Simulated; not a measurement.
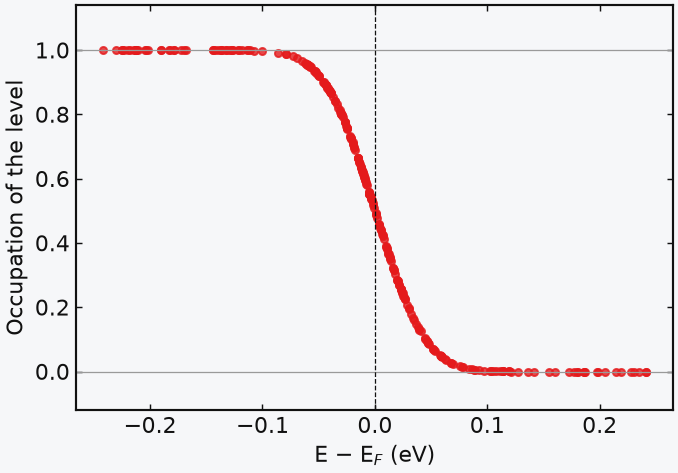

Occupations of the one-electron levels of the k mesh against their energy, from a run on TmAs, space group Fm-3m, 2 atoms in the cell, with the program.

### Name the smearing function and its width.

Gaussian smearing with a width of 0.05 eV. The occupations stay between 0 and 1 and die off fast, as an error function; the slope at the Fermi level is 1/(√π × width).

Cost: the run behind this (2 atoms in its input) needed 1.7 min on one thread of Intel Xeon Platinum 8488C (Sapphire Rapids). The host was shared with other jobs. The program was a development build.
